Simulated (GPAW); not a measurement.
## Energy-loss spectra of W at finite momentum

Aim: the loss function of W against energy and momentum transfer, as electron energy-loss or inelastic X-ray scattering sees it.

Main program and level: GPAW 26.7.0; DFT, PBE, plane-wave PAW (GPAW data sets), scalar-relativistic, RPA, finite momentum transfer.

## (1) The starting structure

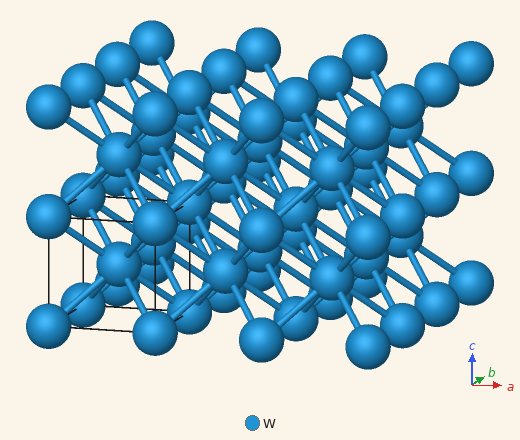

The cell as given, slightly off an axis (tungsten blue). 3×3×2 cells are drawn. This picture shows the conventional cell, with its axes. Some periodic images of atoms are drawn too.

## (2) Ground state

First the ground state: is it a metal or has it a gap?

This step: DFT, PBE, plane-wave PAW (GPAW data sets), scalar-relativistic, ground state (GPAW 26.7.0).

gs.py

```python
from ase import Atoms
from ase.dft.bandgap import bandgap
from gpaw import GPAW, PW, FermiDirac

atoms = Atoms(['W'],
              cell=[[-1.582345000000, 1.582345000000, 1.582345000000],
                    [1.582345000000, -1.582345000000, 1.582345000000],
                    [1.582345000000, 1.582345000000, -1.582345000000]],
              scaled_positions=[[0.000000000000, 0.000000000000, 0.000000000000]],
              pbc=[True, True, True])
atoms.calc = GPAW(mode=PW(500), xc='PBE', kpts={'size': (12, 12, 12), 'gamma': True},
                  occupations=FermiDirac(0.05), maxiter=150, txt='gs.txt')
print('energy (eV)', atoms.get_potential_energy())
print('Fermi level (eV)', atoms.calc.get_fermi_level())
print('valence electrons', atoms.calc.get_number_of_electrons())
print('gap (eV)', bandgap(atoms.calc, output=None)[0])
print('direct gap (eV)', bandgap(atoms.calc, direct=True, output=None)[0])
atoms.calc.write('gs.gpw')
```

On the command line:

```console
$ OMP_NUM_THREADS=1 python gs.py
```

Numbers of over 12 decimals in the logs are rounded to 6 here.

Log:

```text
__  _  _
 | _ |_)|_||  |
 |__||  | ||/\| - 26.7.0

Versions:
  Python: 3.12.14
  ASE:    3.29.0
  Numpy:  2.5.5
  Scipy:  1.18.1
  Libxc:  7.0.0

Input parameters:
  mode=PW(ecut=500.0),
  kpts=MonkhorstPack(size=(12, 12, 12), gamma=True),
  maxiter=150,
  occupations=Occupations(name='fermi-dirac', width=0.05, fixmagmom=False),
  xc=XC(name='PBE')

Diagonalizing LCAO Hamiltonian
Converting LCAO to pw mode

       W

[...]
| band index |      eig [eV] | occ [0-2] |
|          0 |       -59.346 |     2.000 |
|          1 |       -23.174 |     2.000 |
|          2 |       -23.174 |     2.000 |
[...]
|         11 |        41.422 |     0.000 |
|         12 |        41.422 |     0.000 |

No gap
No difference between direct/indirect transitions

--- standard output ---
energy (eV) -11.575751
Fermi level (eV) 14.539875
valence electrons 14.0
gap (eV) 0.0
direct gap (eV) 0.0
[key lines of the parts left out:]
Converged in 7 steps
Free energy:     -11.578135
dipole moment: (-5.904271, -5.904271, -5.904271)  # |e|*Ang
```

It took 6 s on 1 thread of Arm Neoverse V2, shared host; peak memory 0.13 GiB.

Numbers from this step:

| Item | Value |
| --- | --- |
| energy | -11.58 eV |
| Fermi energy | 14.54 eV |
| electrons | 14 |

There are states at the Fermi level within the smearing, so the occupations stay smeared.

## (3) Bands for the response

The response needs many more empty bands than the density does.

This step: DFT, PBE, plane-wave PAW (GPAW data sets), scalar-relativistic, bands at fixed density (GPAW 26.7.0).

nscf.py

```python
from ase.dft.bandgap import bandgap
from gpaw import GPAW, FermiDirac

calc = GPAW('gs.gpw').fixed_density(kpts={'size': (21, 21, 21), 'gamma': True}, nbands=30, convergence={'bands': 24},
                                    occupations=FermiDirac(0.05), txt='nscf.txt')
print('gap (eV)', bandgap(calc, output=None)[0])
print('direct gap (eV)', bandgap(calc, direct=True, output=None)[0])
print('top band over the Fermi level (eV)', min(calc.get_eigenvalues(kpt=k)[23] for k in range(len(calc.get_ibz_k_points()))) - calc.get_fermi_level())
calc.write('full.gpw', mode='all')
```

On the command line:

```console
$ OMP_NUM_THREADS=1 python nscf.py
```

Log:

```text
Diagonalizing LCAO Hamiltonian
Converting LCAO to pw mode
convergence criteria:
- Maximum integral of absolute [eigenst]ate change: 4e-08 eV^2 / valence electron
maximum number of iterations: 150

SCF iterations
|iter     |      energy | eigst |  dens |
|iter:   1||             | +3.22 |       |
|iter:   2||             | +1.12 |       |
|iter:   3||             | -1.52 |       |
|iter:   4||             | -3.28 |       |
|iter:   5||             | -5.42 |       |
|iter:   6||             | -6.79 |       |
|iter:   7||             | -7.89c|       |
SCF steps: 7
  __  _  _
 | _ |_)|_||  |
 |__||  | ||/\| - 26.7.0

Versions:
  Python: 3.12.14
  ASE:    3.29.0
  Numpy:  2.5.5
  Scipy:  1.18.1
  Libxc:  7.0.0

Input parameters:
  mode=PW(ecut=500.0),
  convergence={'bands': 24},
  gpts=array([15, 15, 15]),
  kpts=MonkhorstPack(size=(21, 21, 21), gamma=True),
  maxiter=150,
  nbands=30,
  occupations=Occupations(name='fermi-dirac', width=0.05, fixmagmom=False),
  parallel={},
  xc=XC(name='PBE')

--- standard output ---
gap (eV) 0.0
direct gap (eV) 0.0
top band over the Fermi level (eV) 44.113173
```

The job ended after 39 s (1 thread; peak memory 0.21 GiB).

## (4) Loss at finite momentum

The inverse dielectric function at finite momentum is what electrons and inelastic X-rays measure.

This step: DFT, PBE, plane-wave PAW (GPAW data sets), scalar-relativistic, RPA, finite momentum transfer (GPAW 26.7.0).

eels.py

```python
import numpy as np
from gpaw.response.df import DielectricFunction

df = DielectricFunction('full.gpw', frequencies={'type': 'nonlinear', 'domega0': 0.03, 'omega2': 8},
                        ecut=60,
                        eta=0.2,
                        nbands=24,
                        txt='df.txt')
for i, q_c in enumerate([[0.0476190476, 0.0000000000, 0.0000000000], [0.0952380952, 0.0000000000, 0.0000000000], [0.1428571429, 0.0000000000, 0.0000000000], [0.1904761905, 0.0000000000, 0.0000000000], [0.2380952381, 0.0000000000, 0.0000000000], [0.3333333333, 0.0000000000, 0.0000000000], [0.3809523810, 0.0000000000, 0.0000000000]]):
    df.get_eels_spectrum(xc='RPA', q_c=np.array(q_c), filename=f'eels_{i}.csv')
```

On the command line:

```console
$ OMP_NUM_THREADS=1 python eels.py
```

Log:

```text
Using integrator: PointIntegrator
NonLinearFrequencyDescriptor(from 0.000 to 130.873 eV, 562 points)
Nonperiodic BCs:  [False False False]
Using integrator: PointIntegrator
NonLinearFrequencyDescriptor(from 0.000 to 130.873 eV, 562 points)
Nonperiodic BCs:  [False False False]
Using integrator: PointIntegrator

Calculating chi0 body with:
    Ground state adapter containing:
    Number of spins: 1
    Number of kpoints: 9261
    Number of irreducible kpoints: 286
    Number of completely occupied states: 6
    Number of partially occupied states: 9

    Linear response parametrization:
    q_c: [0.0476190476, 0.0, 0.0]
    Number of frequency points: 562
    Planewave cutoff: 60.0
    Number of bands: 24
    Number of planewaves: 15
    Broadening (eta): 0.2

Integrating chi0 body.

Symmetries of q_c:
    Direct symmetries (Uq -> q): 4
    Indirect symmetries (TUq -> q): 0
In total 4 allowed symmetries.

2541 groups of equivalent kpoints. 72.562358% reduction.

Integral kind: spectral function
```

The job ended after 2.9 min (1 thread; peak memory 0.2 GiB).

This step gave:

| Quantity | Value |
| --- | --- |
| centre of weight of the strongest loss peak in the window | 25.69 eV |

The loss function −Im 1/ε(q,E) has structure finer than the step of the table below, so its rows give means over 5 eV, whole bins alone (the curve runs from 0 to 36 eV). Peaks (eV: height): q = 0.13 Å⁻¹ 25.3: 4.32; q = 0.27 Å⁻¹ 25.8: 3.84; q = 0.40 Å⁻¹ 25.3: 3.31; q = 0.53 Å⁻¹ 25.4: 2.93; q = 0.67 Å⁻¹ 25.4: 2.52.

The momentum lies along (0.00, 0.71, 0.71); sum at mesh points, not converged in k. Table of loss function −Im 1/ε(q,E) by energy loss; means over each step:

| energy loss (eV) | q = 0.13 Å⁻¹ | q = 0.27 Å⁻¹ | q = 0.40 Å⁻¹ | q = 0.53 Å⁻¹ | q = 0.67 Å⁻¹ | q = 0.94 Å⁻¹ | q = 1.07 Å⁻¹ |
| --- | --- | --- | --- | --- | --- | --- | --- |
| 5 | 0.0521 | 0.0531 | 0.0534 | 0.0559 | 0.0611 | 0.0749 | 0.0823 |
| 10 | 0.200 | 0.208 | 0.223 | 0.241 | 0.251 | 0.244 | 0.235 |
| 15 | 0.369 | 0.359 | 0.342 | 0.319 | 0.302 | 0.288 | 0.283 |
| 20 | 0.600 | 0.607 | 0.611 | 0.608 | 0.593 | 0.546 | 0.524 |
| 25 | 2.84 | 2.70 | 2.49 | 2.21 | 1.94 | 1.43 | 1.20 |
| 30 | 0.795 | 0.869 | 0.977 | 1.11 | 1.21 | 1.21 | 1.13 |

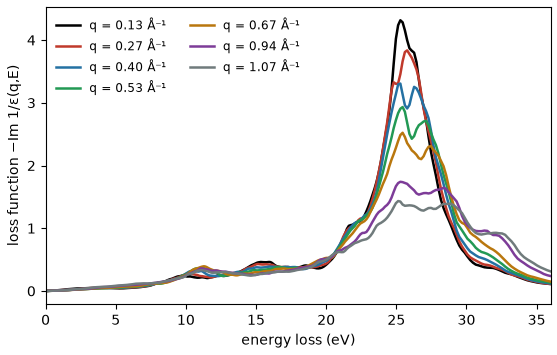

Loss function −Im 1/ε(q,E) against energy loss.

## (5) Loss with ALDA

The adiabatic LDA kernel adds short-range exchange and correlation to the response; in crystals it binds no excitons.

This step: DFT, PBE, plane-wave PAW (GPAW data sets), scalar-relativistic, linear-response TDDFT with the ALDA kernel, finite momentum transfer (GPAW 26.7.0).

eels.py: that of step 4 with these lines changed.

```diff
@@ -9,2 +9,2 @@
 for i, q_c in enumerate([[0.0476190476, 0.0000000000, 0.0000000000], [0.0952380952, 0.0000000000, 0.0000000000], [0.1428571429, 0.0000000000, 0.0000000000], [0.1904761905, 0.0000000000, 0.0000000000], [0.2380952381, 0.0000000000, 0.0000000000], [0.3333333333, 0.0000000000, 0.0000000000], [0.3809523810, 0.0000000000, 0.0000000000]]):
-    df.get_eels_spectrum(xc='RPA', q_c=np.array(q_c), filename=f'eels_{i}.csv')
+    df.get_eels_spectrum(xc='ALDA', q_c=np.array(q_c), filename=f'eels_{i}.csv')
```

On the command line:

```console
$ OMP_NUM_THREADS=1 python eels.py
```

Log:

```text
Using integrator: PointIntegrator
NonLinearFrequencyDescriptor(from 0.000 to 130.873 eV, 562 points)
Nonperiodic BCs:  [False False False]
Using integrator: PointIntegrator
NonLinearFrequencyDescriptor(from 0.000 to 130.873 eV, 562 points)
Nonperiodic BCs:  [False False False]
Using integrator: PointIntegrator

Calculating chi0 body with:
    Ground state adapter containing:
    Number of spins: 1
    Number of kpoints: 9261
    Number of irreducible kpoints: 286
    Number of completely occupied states: 6
    Number of partially occupied states: 9

    Linear response parametrization:
    q_c: [0.0476190476, 0.0, 0.0]
    Number of frequency points: 562
    Planewave cutoff: 60.0
    Number of bands: 24
    Number of planewaves: 15
    Broadening (eta): 0.2

Integrating chi0 body.

Symmetries of q_c:
    Direct symmetries (Uq -> q): 4
    Indirect symmetries (TUq -> q): 0
In total 4 allowed symmetries.

2541 groups of equivalent kpoints. 72.562358% reduction.

Integral kind: spectral function
```

The job ended after 3 min (1 thread; peak memory 0.34 GiB).

This step gave:

```
centre of weight of the strongest loss peak in the window : 25.53 eV
```

The loss function −Im 1/ε(q,E) has structure finer than the step of the table below, so its rows give means over 2.5 eV, whole bins alone (the curve runs from 0 to 36 eV). Peaks (eV: height): q = 0.13 Å⁻¹ 25.13: 4.14; q = 0.27 Å⁻¹ 25.61: 3.62; q = 0.40 Å⁻¹ 25.13: 3.24; q = 0.53 Å⁻¹ 25.29: 2.87; q = 0.67 Å⁻¹ 25.29: 2.51.

The momentum lies along (0.00, 0.71, 0.71); sum at mesh points, not converged in k. Table of loss function −Im 1/ε(q,E) by energy loss; means over each step:

| energy loss (eV) | q = 0.13 Å⁻¹ | q = 0.27 Å⁻¹ | q = 0.40 Å⁻¹ | q = 0.53 Å⁻¹ | q = 0.67 Å⁻¹ | q = 0.94 Å⁻¹ | q = 1.07 Å⁻¹ |
| --- | --- | --- | --- | --- | --- | --- | --- |
| 2.5 | 0.0394 | 0.0330 | 0.0281 | 0.0271 | 0.0274 | 0.0314 | 0.0360 |
| 5.0 | 0.0474 | 0.0494 | 0.0517 | 0.0541 | 0.0612 | 0.0802 | 0.0886 |
| 7.5 | 0.0994 | 0.0997 | 0.101 | 0.104 | 0.109 | 0.130 | 0.138 |
| 10.0 | 0.222 | 0.240 | 0.263 | 0.277 | 0.279 | 0.273 | 0.273 |
| 12.5 | 0.249 | 0.256 | 0.268 | 0.290 | 0.317 | 0.331 | 0.318 |
| 15.0 | 0.426 | 0.403 | 0.371 | 0.337 | 0.308 | 0.289 | 0.290 |
| 17.5 | 0.381 | 0.377 | 0.374 | 0.375 | 0.372 | 0.363 | 0.355 |
| 20.0 | 0.497 | 0.521 | 0.547 | 0.563 | 0.573 | 0.576 | 0.574 |
| 22.5 | 1.30 | 1.28 | 1.26 | 1.23 | 1.19 | 1.02 | 0.916 |
| 25.0 | 3.35 | 3.13 | 2.80 | 2.47 | 2.19 | 1.64 | 1.38 |
| 27.5 | 2.07 | 2.14 | 2.22 | 2.15 | 1.98 | 1.54 | 1.33 |
| 30.0 | 0.592 | 0.632 | 0.708 | 0.820 | 0.936 | 1.05 | 1.04 |
| 32.5 | 0.299 | 0.315 | 0.345 | 0.396 | 0.476 | 0.693 | 0.760 |

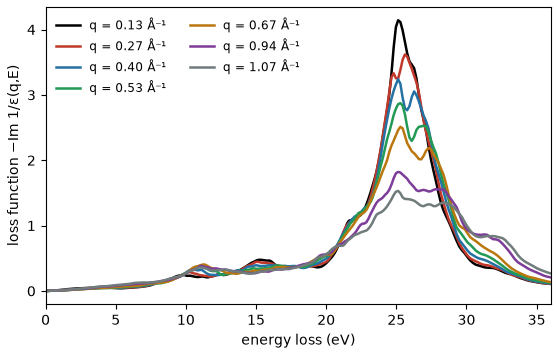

Loss function −Im 1/ε(q,E) against energy loss.

The centre of weight of the strongest loss peak goes from 25.7 to 25.5 eV, at about the same cost with the bands' step included (this step alone took 3 min, against 2.9 min).

## (6) What came out

```yaml
centre_of_weight_of_the_strongest_loss_peak_in_the_window: 25.7 eV
centre_of_weight_of_the_strongest_loss_peak_in_the_window: 25.5 eV
```

In words: The centre of weight of the loss peak changes by under 1 % in “loss with ALDA”. At q = 0.13 Å⁻¹ the loss function has distinct maxima near 25.3 eV. Loss at finite momentum: the centre of weight of the main loss peak, taken over the points above half height, moves from 25.7 eV at q = 0.13 Å⁻¹ to 26.3 eV at 0.67 Å⁻¹. Loss with ALDA: the centre of weight of the main loss peak, taken over the points above half height, moves from 25.5 eV at q = 0.13 Å⁻¹ to 26.0 eV at 0.67 Å⁻¹. Heights and fine structure depend on the k-mesh and the broadening typed. Spin-orbit coupling is left out although heavy atoms are present. The window ends at 36 eV, and stronger loss can lie above it. 

[Machine, clock and banner lines and Python warnings are left out of the logs.]

[Logs are printed without paths, hosts, clocks, repeated set-up lines and the standing remarks that a program may print on its own settings, such as how far it seeks lower states.]

[Hosts, paths, dates, database ids (printed as entryN), source tags and the programs' standing remarks are cut or masked in the printed files.]
